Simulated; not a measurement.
# GaN (P6_3mc): N_Ga, q = −2

One charge state (−2) of a antisite in GaN (P6_3mc), run in a cell of 72 host atoms with 1 Ga taken out and 1 N put in.

Calculated with an electronic-structure code; plane-wave PAW DFT, r2SCAN; relaxation and single points of a defect supercell at fixed charge in a uniform background.

## 1. The starting structure

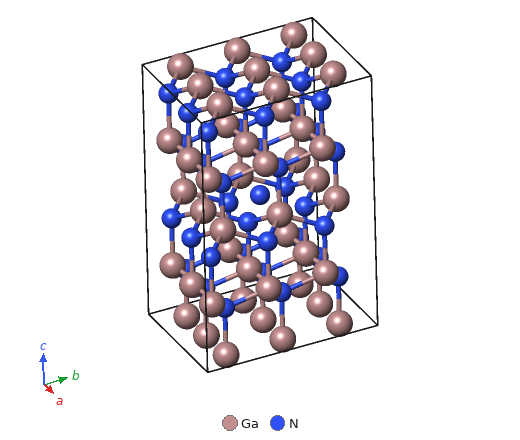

Start, viewed slightly off an axis; gallium pink, nitrogen blue. Some periodic images of atoms are drawn too.

The cell holds 72 atoms: 35 Ga and 37 N. Cell: a = 9.549 Å, b = 9.549 Å, c = 10.367 Å, α = 90.0°, β = 90.0°, γ = 120.0°. It derives from GaN (space group P6_3mc). Nearest the centre at fractional (0.444, 0.556, 0.500): N34 at 0.00 Å, N43 at 1.95 Å, N11 at 1.95 Å, N35 at 1.95 Å, N40 at 1.95 Å, Ga9 at 3.18 Å, Ga41 at 3.18 Å, Ga45 at 3.18 Å. The cell carries charge −2.

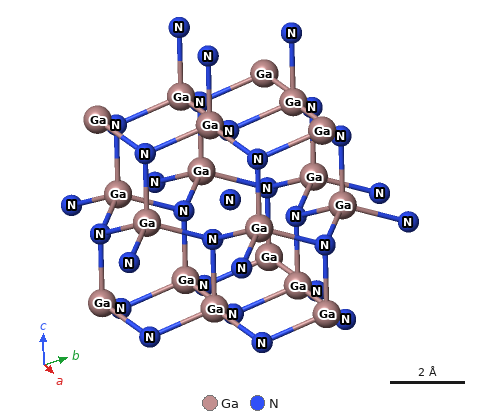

The atoms within 5 Å of the centre.

Structure file:

```xyz
72
Lattice="9.5493 0.0000 0.0000 -4.7746 8.2699 0.0000 0.0000 0.0000 10.3672" Properties=species:S:1:pos:R:3 pbc="T T T"
Ga    1.5915    0.9189    2.5871
Ga    0.0000    1.8377    5.1789
N     1.5915    0.9189    4.5403
N     0.0000    1.8377    1.9485
Ga    1.5915    0.9189    7.7707
Ga    0.0000    1.8377   10.3625
N     1.5915    0.9189    9.7239
N     0.0000    1.8377    7.1321
Ga    0.0000    3.6755    2.5871
Ga   -1.5916    4.5944    5.1789
N     0.0000    3.6755    4.5403
N    -1.5916    4.5944    1.9485
Ga    0.0000    3.6755    7.7707
Ga   -1.5916    4.5944   10.3625
N     0.0000    3.6755    9.7239
N    -1.5916    4.5944    7.1321
Ga   -1.5916    6.4322    2.5871
Ga   -3.1831    7.3510    5.1789
N    -1.5916    6.4322    4.5403
N    -3.1831    7.3510    1.9485
Ga   -1.5916    6.4322    7.7707
Ga   -3.1831    7.3510   10.3625
N    -1.5916    6.4322    9.7239
N    -3.1831    7.3510    7.1321
Ga    4.7747    0.9189    2.5871
Ga    3.1831    1.8377    5.1789
N     4.7747    0.9189    4.5403
N     3.1831    1.8377    1.9485
Ga    4.7747    0.9189    7.7707
Ga    3.1831    1.8377   10.3625
N     4.7747    0.9189    9.7239
N     3.1831    1.8377    7.1321
Ga    3.1832    3.6755    2.5871
N     1.5915    4.5944    5.1789
N     3.1832    3.6755    4.5403
N     1.5915    4.5944    1.9485
Ga    3.1832    3.6755    7.7707
Ga    1.5915    4.5944   10.3625
N     3.1832    3.6755    9.7239
N     1.5915    4.5944    7.1321
Ga    1.5916    6.4322    2.5871
Ga    0.0000    7.3510    5.1789
N     1.5916    6.4322    4.5403
N     0.0000    7.3510    1.9485
Ga    1.5916    6.4322    7.7707
Ga    0.0000    7.3510   10.3625
N     1.5916    6.4322    9.7239
N     0.0000    7.3510    7.1321
Ga    7.9577    0.9189    2.5871
Ga    6.3662    1.8377    5.1789
N     7.9577    0.9189    4.5403
N     6.3662    1.8377    1.9485
Ga    7.9577    0.9189    7.7707
Ga    6.3662    1.8377   10.3625
N     7.9577    0.9189    9.7239
N     6.3662    1.8377    7.1321
Ga    6.3662    3.6755    2.5871
Ga    4.7746    4.5944    5.1789
N     6.3662    3.6755    4.5403
N     4.7746    4.5944    1.9485
Ga    6.3662    3.6755    7.7707
Ga    4.7746    4.5944   10.3625
N     6.3662    3.6755    9.7239
N     4.7746    4.5944    7.1321
Ga    4.7746    6.4322    2.5871
Ga    3.1831    7.3510    5.1789
N     4.7746    6.4322    4.5403
N     3.1831    7.3510    1.9485
Ga    4.7746    6.4322    7.7707
Ga    3.1831    7.3510   10.3625
N     4.7746    6.4322    9.7239
N     3.1831    7.3510    7.1321
```

Screening for the image-charge correction: ε∞ = (5.84, 5.84, 6.02), ε0 = (10.10, 10.10, 11.18), computed on the host (DFPT, PBEsol).

The cell's shortest repeat is 9.5 Å.

## 2. Relaxing the atoms, r2SCAN

Each atom starts 0.05 Å or so off its site in a random direction: a symmetric start keeps its symmetry, and would miss off-centre moves and Jahn–Teller distortions. Forces are taken at one point at (¼, ¼, ¼). The cell holds 2 electrons more than the neutral one, with a uniform background that keeps it neutral on the whole.

Input file qm2.relax/input.yaml:

```yaml
crystal:
  lattice:
    - [3.18308641, 0.0, 0.0]
    - [-1.5915432, 2.75663369, 0.0]
    - [0.0, 0.0, 5.18358056]
  atoms:
    - { symbol: Ga, position: [0.666667, 0.333333, 0.499108] }
    - { symbol: Ga, position: [0.333333, 0.666667, 0.999108] }
    - { symbol: "N", position: [0.666667, 0.333333, 0.875892] }
    - { symbol: "N", position: [0.333333, 0.666667, 0.375892] }
  supercell: [3, 3, 2]
  defects: [{ substitution: { at: 33, symbol: "N" } }]
total_charge: -2
basis:
  ecutwfc: 500
  xc_grid: 2
hamiltonian:
  xc: r2scan
kpoints:
  mp_grid: { grid: [1, 1, 1], shift: [0.25, 0.25, 0.25] }
scf:
  occupations: { method: fixed }
  max_iter: 100
output:
  forces: true
  charged_corrections:
    epsilon: [5.84, 5.84, 6.02]
    static_epsilon: [10.1, 10.1, 11.18]
    defect_position: [0.444444, 0.555556, 0.499554]
relax:
  f_tol: 0.02
  max_steps: 60
  random_displacement: { amplitude: 0.05, seed: 2351 }
checkpoint:
  write: "../qm2.relax.run"
  compress: false
  write_wavefunctions: true
  write_every: 100000
```

Launch:

```
$ dft run input.yaml --threads 32 --pin off --max-ram 84787MiB --backend cuda --events-out ev --progress --plain --runs-dir out --max-vram 78GiB
```

Numbers of over 12 decimals in the logs are rounded to 6 here.

The program printed:

```text
[... repeated set-up lines and file paths are left out, and long positions are rounded to six places ...]
Engine: dft, aarch64-unknown-linux-gnu
Pseudopotentials: kind: paw
Pseudopotential: Ga, paw, valence charge 13, recommended cutoff 500 eV (meta_gga), Ga.paw
Pseudopotential: N, paw, valence charge 5, recommended cutoff 500 eV (meta_gga), N.paw
Functional definition: r2SCAN
  parameter k0 = 0.174
  parameter k1 = 0.065
  parameter a1 = 4.9479
  exchange = r2scan_x(k0 = k0, k1 = k1, a1 = a1)
  correlation = r2scan_c
[...]
Crystal: 72 atoms, lattice volume = 818.710 Å³
Basis set: ecut = 500 eV, 20899 PW (Γ), exchange–correlation on 144×144×160 points (8 copies of the dense FFT grid, shifted against one another)
Bands: 393, of which v1, the nominal top of the filled ones, is band 321 counted from 1 (320 counted from 0)
Symmetry: 1 space group operations
k-points: 1
Non-local potential: Ga, projectors of the file, l = 0: 2, l = 1: 2, l = 2: 3, l = 3: 1
Non-local potential: N, projectors of the file, l = 0: 2, l = 1: 2, l = 2: 1
PAW form: soft (Blöchl's): semilocal exchange-correlation on the pseudo side does not see the compensation charge
PAW frozen core: Ga, regenerated for the run's functional (the file was generated under x = pbe(κ = 0.804, μ = 0.219515), c = pbe(β = 0.066725))
PAW frozen core: N, regenerated for the run's functional (the file was generated under x = pbe(κ = 0.804, μ = 0.219515), c = pbe(β = 0.066725))
PAW one-centre angular grid: Ga, 590 points (default); XC on 160 Gauss nodes
PAW one-centre angular grid: N, 302 points (default); XC on 160 Gauss nodes
Initial density: superposition of atomic densities (neutral atoms scaled as one to the charged cell's electrons: chi_scale 0, normalization atom), corrected by the library's trained network
Initial wavefunctions: pseudopotential atomic-orbital guess
[...]
Functional: x = r2scan, c = r2scan; τ floored in thin density (d = 2e-4 eV/Å³)
SCF iter   1: F=—  HF=-146910.150245 eV  |Δ(HF+E_count)|=         —  Δρ=2.53e-2  dr2=1.05e1  dr2_τ=3.53e0  Hψ=1139
preconditioner: auto → Resta (q_TF=auto, 2.620 Å⁻¹)  ε∞=4.7  [insulator: Δε(μ)=0.171 eV  Ē_g=17.183 eV  n_scr=236 (ndim 8)  ℏωp=32.9 eV  f_vac=0.009  ε∞_Penn≈4.7]
SCF iter   2: F=—  HF=-146910.839473 eV  |Δ(HF+E_count)|=   6.89e-1  Δρ=2.55e-2  dr2=8.35e0  dr2_τ=1.07e0  Hψ=547
[...]
SCF iter  11: F=-146910.116975 eV  HF=-146910.116977 eV  |Δ(HF+E_count)|=   3.56e-6  Δρ=1.49e-5  dr2=2.64e-6  dr2_τ=8.36e-8  Hψ=1356
SCF 1 converged in 11 iterations: F = -146910.116975 eV  dr2 = 2.64e-6
  greatest PAW one-centre occupation: 0.995 electrons in one spin orbital (limit 2), on the Ga atom at site 41 (counted from 0), in its partial waves of l = 2
relax step   1: F+E_penalty+E_count = -146910.11697492 eV  Δ(F+E_penalty+E_count) = +0.000e0 eV  max|allowed force component| = 1.864e0 eV/Å  Δτ_max = 0.0000 Å  (11 SCF iters, dr2 threshold 1.00e-5 eV, accepted)
[... the SCF cycles and remarks between the steps are left out from here to the last step ...]
relax step   2: F+E_penalty+E_count = -146912.23298698 eV  Δ(F+E_penalty+E_count) = -2.116e0 eV  max|allowed force component| = 3.669e0 eV/Å  Δτ_max = 0.1768 Å  (9 SCF iters, dr2 threshold 1.00e-4 eV, accepted)
relax step   3: F+E_penalty+E_count = -146913.59802858 eV  Δ(F+E_penalty+E_count) = -1.365e0 eV  max|allowed force component| = 2.700e0 eV/Å  Δτ_max = 0.1957 Å  (7 SCF iters, dr2 threshold 1.00e-4 eV, accepted)
relax step   4: F+E_penalty+E_count = -146914.40485321 eV  Δ(F+E_penalty+E_count) = -8.068e-1 eV  max|allowed force component| = 1.163e0 eV/Å  Δτ_max = 0.1951 Å  (7 SCF iters, dr2 threshold 1.00e-4 eV, accepted)
relax step   5: F+E_penalty+E_count = -146914.68633323 eV  Δ(F+E_penalty+E_count) = -2.815e-1 eV  max|allowed force component| = 2.945e-1 eV/Å  Δτ_max = 0.2000 Å  (7 SCF iters, dr2 threshold 1.00e-4 eV, accepted)
relax step   6: F+E_penalty+E_count = -146914.61898408 eV  Δ(F+E_penalty+E_count) = +6.735e-2 eV  max|allowed force component| = 1.070e0 eV/Å  Δτ_max = 0.2000 Å  (8 SCF iters, dr2 threshold 5.56e-6 eV, rejected (line search))
relax step   7: F+E_penalty+E_count = -146914.73398166 eV  Δ(F+E_penalty+E_count) = -4.765e-2 eV  max|allowed force component| = 3.654e-1 eV/Å  Δτ_max = 0.0806 Å  (9 SCF iters, accepted)
relax step   8: F+E_penalty+E_count = -146914.75431921 eV  Δ(F+E_penalty+E_count) = -2.034e-2 eV  max|allowed force component| = 4.446e-1 eV/Å  Δτ_max = 0.0452 Å  (6 SCF iters, dr2 threshold 8.56e-6 eV, accepted)
relax step   9: F+E_penalty+E_count = -146914.78710143 eV  Δ(F+E_penalty+E_count) = -3.278e-2 eV  max|allowed force component| = 3.574e-1 eV/Å  Δτ_max = 0.1463 Å  (6 SCF iters, dr2 threshold 1.00e-4 eV, accepted)
relax step  10: F+E_penalty+E_count = -146914.81202881 eV  Δ(F+E_penalty+E_count) = -2.493e-2 eV  max|allowed force component| = 1.491e-1 eV/Å  Δτ_max = 0.0530 Å  (5 SCF iters, dr2 threshold 8.25e-5 eV, accepted)
relax step  11: F+E_penalty+E_count = -146914.83425264 eV  Δ(F+E_penalty+E_count) = -2.222e-2 eV  max|allowed force component| = 2.078e-1 eV/Å  Δτ_max = 0.1502 Å  (7 SCF iters, dr2 threshold 3.87e-6 eV, accepted)
relax step  12: F+E_penalty+E_count = -146914.84731234 eV  Δ(F+E_penalty+E_count) = -1.306e-2 eV  max|allowed force component| = 1.968e-1 eV/Å  Δτ_max = 0.0415 Å  (5 SCF iters, dr2 threshold 7.51e-6 eV, accepted)
relax step  13: F+E_penalty+E_count = -146914.86590155 eV  Δ(F+E_penalty+E_count) = -1.859e-2 eV  max|allowed force component| = 1.087e-1 eV/Å  Δτ_max = 0.0797 Å  (5 SCF iters, dr2 threshold 3.47e-5 eV, accepted)
relax step  14: F+E_penalty+E_count = -146914.85604460 eV  Δ(F+E_penalty+E_count) = +9.857e-3 eV  max|allowed force component| = 2.264e-1 eV/Å  Δτ_max = 0.0526 Å  (6 SCF iters, dr2 threshold 3.61e-6 eV, rejected (line search))
relax step  15: F+E_penalty+E_count = -146914.86891216 eV  Δ(F+E_penalty+E_count) = -3.011e-3 eV  max|allowed force component| = 3.117e-2 eV/Å  Δτ_max = 0.0158 Å  (8 SCF iters, accepted)
relax step  16: F+E_penalty+E_count = -146914.86530857 eV  Δ(F+E_penalty+E_count) = +3.604e-3 eV  max|allowed force component| = 1.057e-1 eV/Å  Δτ_max = 0.0321 Å  (7 SCF iters, rejected (line search))
[...]
SCF iter   1: F=—  HF=-146914.858336 eV  |Δ(HF+E_count)|=         —  Δρ=2.39e-3  dr2=1.35e-2  dr2_τ=4.62e-2  Hψ=888
[...]
SCF iter   7: F=-146914.869231 eV  HF=-146914.869231 eV  |Δ(HF+E_count)|=   1.92e-7  Δρ=3.09e-6  dr2=6.14e-8  dr2_τ=7.72e-9  Hψ=1369
SCF 17 converged in 7 iterations: F = -146914.869231 eV  dr2 = 6.14e-8
relax step  17: F+E_penalty+E_count = -146914.86923056 eV  Δ(F+E_penalty+E_count) = -3.184e-4 eV  max|allowed force component| = 1.121e-2 eV/Å  Δτ_max = 0.0049 Å  (7 SCF iters, accepted)
[...]
NSCF: frozen V_eff on 1 k-points
the band table was solved once a step of the walk had ended and its energy, with any forces and stress, was formed, with the checks that follow a solve (1858 applications of the Hamiltonian). They found nothing against the state; [...]
[...]
iter 1 solved again at ethr=9.50e-12 eV; its pass at ethr=3.10e-3 eV (dr2=6.10e-8 eV) is discarded
SCF iter   1: F=—  HF=-146914.869231 eV  |Δ(HF+E_count)|=         —  Δρ=3.09e-6  dr2=6.14e-8  dr2_τ=7.72e-9  Hψ=1411
[...]
SCF iter   2: F=-146914.869231 eV  HF=-146914.869231 eV  |Δ(HF+E_count)|=   9.69e-9  Δρ=1.64e-6  dr2=1.41e-8  dr2_τ=1.41e-9  Hψ=1324
SCF 18 converged in 2 iterations: F = -146914.869231 eV  dr2 = 1.41e-8
[...]
NSCF: frozen V_eff on 1 k-points
the band table was solved once a step of the walk had ended and its energy, with any forces and stress, was formed, with the checks that follow a solve (1475 applications of the Hamiltonian). They found nothing against the state; [...]
SCF converged after 2 iterations
Free energy (F): -146914.869231 eV
Harris-Foulkes:  -146914.869231 eV  (|F-HF|=1.09e-8)
Internal energy: -146914.869231 eV  (E = F + TS)
E sigma→0 (E₀):  -146914.869231 eV
Fermi energy:    11.429050 eV
--- Per-component energies (eV) ---
  E_band       = -628.598729
  E_kinetic    = 8931.207956
  E_local      = -69648.295345  (includes V_loc(G=0)·N_el)
  E_nonlocal   = 16773.783963
  E_hartree    = 32058.084508
  E_xc         = -4399.556380
  E_vxc        = -5223.245429  (∫ρ·V_xc dr)
  E_paw        = -75060.684172  (= ΣΔE_a)
  E_vpaw       = -15864.746729  (= ΣTr[D̂ρ^β])
  E_aug_tail   = -0.000777  (compensation charges beyond the density's cutoff)
  E_vtau       = 286.529060  (kinetic-family band-sum trace: ∫τ·v_τ [+ j·A + Jᵃ·Aᵃ] dr)
  E_ewald      = -55545.457650
  E_core_change = -23.951335  (= ΣΔE_core)
  E_smearing   = -0.000000  (= −TS)
  E_closure    = 0.000000  (closes the sum)
  E_deformation_potential = -35.685364  (in the stress; not in F)
  Σ components = -146914.869231   (vs F -146914.869231, Δ=0.00e0)
--- Forces (eV/Å), atoms counted from 1 ---
  atom   1  Ga     0.00029604     0.00169274    -0.00254536
  atom   2  Ga    -0.00534767     0.00186175     0.00029819
  [... 4 atoms left out ...]
  [... 66 more lines of this table ...]
  max |Σ_I F_I| component: 1.38e-3 eV/Å
--- Charged-cell corrections in eV (Makov–Payne, q = -2.000 e, ε = [10.100, 10.100, 11.180]) ---
  F (periodic)     = -146914.869231  (uncorrected; the corrections below are reported, never added to it)
  E_corr1          = +0.839777  (monopole, q²α_M/2ε̄L, of the cell on which ε is isotropic)
  F Makov-Payne    = -146914.029453  (F + E_corr1; no measured alignment; for a localised charge, not one spread in a band: unchecked)
  no potential alignment in this run, which stands beside a crystal: run the host's input off dft write-host-input, and read the two finished runs by dft place-levels (neither reads a slab, a wire or a sheet, whose cell leaves a vacuum)
--- Band table (eV) ---
  k-point 0: bands = ["-8.0662", "-7.3568", "-7.1967", "-7.0982", "-7.0448", "-6.9452", "-6.8324", "-6.7975", "-6.7692", "-6.7356", [... rest cut ...]
--- Relaxed structure (17 steps of the walk, 14 accepted, 0 SCFs on fresh bases) ---
  F+E_penalty+E_count = -146914.86923056 eV   max|allowed force component| = 1.121e-2 eV/Å
  atoms:
    - { symbol: Ga, position: [0.222483, 0.111927, 0.250352] }
    - { symbol: Ga, position: [0.109546, 0.225854, 0.497283] }
    [... 4 atoms left out ...]
  [... 66 more lines of this table ...]
```

Elapsed: 12 s, on 1 × NVIDIA GB200 with 32 threads of Arm Neoverse V2, shared host; peak memory 1.8 GiB; 47 s of CPU time.

Step by step:

| step | energy less that of the first step (eV) | largest force component (eV/Å) |
| --- | --- | --- |
| 1 | 0.0000 | 1.8640 |
| 2 | -2.1160 | 3.6687 |
| 3 | -3.4811 | 2.6997 |
| 4 | -4.2879 | 1.1632 |
| 5 | -4.5694 | 0.2945 |
| 6 | -4.5020 | 1.0697 |
| 7 | -4.6170 | 0.3654 |
| 8 | -4.6373 | 0.4446 |
| 9 | -4.6701 | 0.3574 |
| 10 | -4.6951 | 0.1491 |
| 11 | -4.7173 | 0.2078 |
| 12 | -4.7303 | 0.1968 |
| 13 | -4.7489 | 0.1087 |
| 14 | -4.7391 | 0.2264 |
| 15 | -4.7519 | 0.0312 |
| 16 | -4.7483 | 0.1057 |
| 17 | -4.7523 | 0.0112 |

Relaxation steps 6, 14, 16 were tried and not accepted.

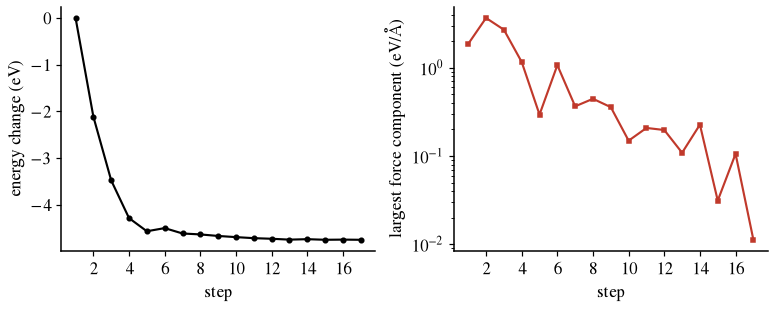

Energy and largest force along the relaxation.

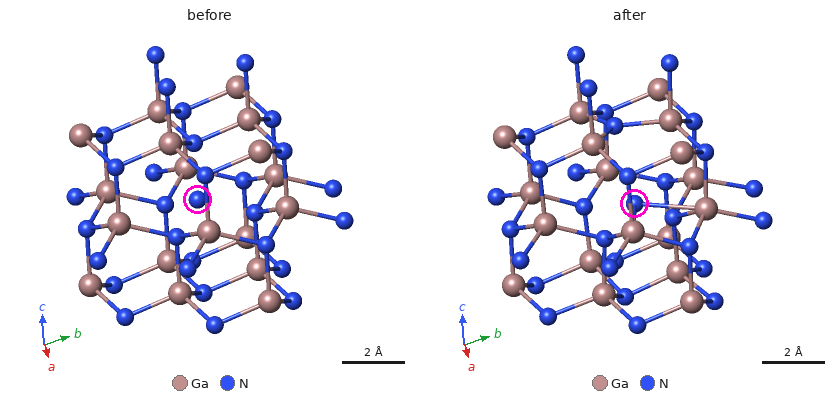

Before and after: the atoms that start within 5 Å of the centre. N34, which moves most, is ringed if it is among them.

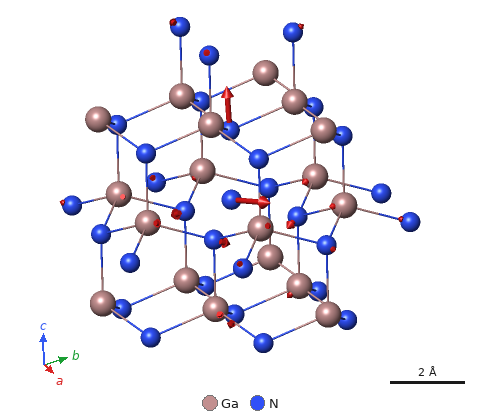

Displacements in the relaxation from the typed sites near the centre, exaggerated, the mean shift taken out; the longest in the cell stands for 0.81 Å.

The atoms that moved most (Å, from the sites as typed, ahead of the random displacement, the mean shift of all atoms taken out):

| atom | dx | dy | dz | length |
| --- | --- | --- | --- | --- |
| N34 | 0.698 | 0.409 | 0.089 | 0.814 |
| N40 | -0.030 | -0.021 | 0.637 | 0.638 |
| Ga38 | -0.034 | -0.017 | -0.241 | 0.244 |
| N11 | -0.192 | -0.109 | -0.097 | 0.241 |
| N35 | -0.053 | 0.187 | -0.081 | 0.210 |
| N43 | 0.101 | -0.137 | -0.089 | 0.192 |
| N36 | -0.044 | -0.033 | -0.137 | 0.147 |
| Ga26 | -0.066 | 0.112 | -0.031 | 0.134 |

The largest force component ends at 0.0112 eV/Å, within the tolerance of 0.02 eV/Å. The energy fell by 4.75 eV, counted from the randomly displaced start.

Neighbours of N34 at the end:

| atom | distance (Å) |
| --- | --- |
| N35 | 1.632 |
| N43 | 1.641 |
| Ga66 | 2.428 |
| Ga58 | 2.461 |
| N40 | 2.640 |
| Ga45 | 2.972 |
| Ga37 | 2.975 |
| N11 | 2.984 |
| N67 | 3.042 |

(Continued in part 2 of 2.)

[Logs are printed without paths, hosts, clocks, repeated set-up lines and the standing remarks that a program may print on its own settings, such as how far it seeks lower states.]

[Hosts, paths, dates, database ids (printed as entryN), source tags and the programs' standing remarks are cut or masked in the printed files.]

[A defect's name tells the site on which it was built; relaxed atoms can leave that site.]

[For some hosts the program warned that the k-mesh of the response run may be too coarse for force constants and the static dielectric constant; such warnings are not shown here.]
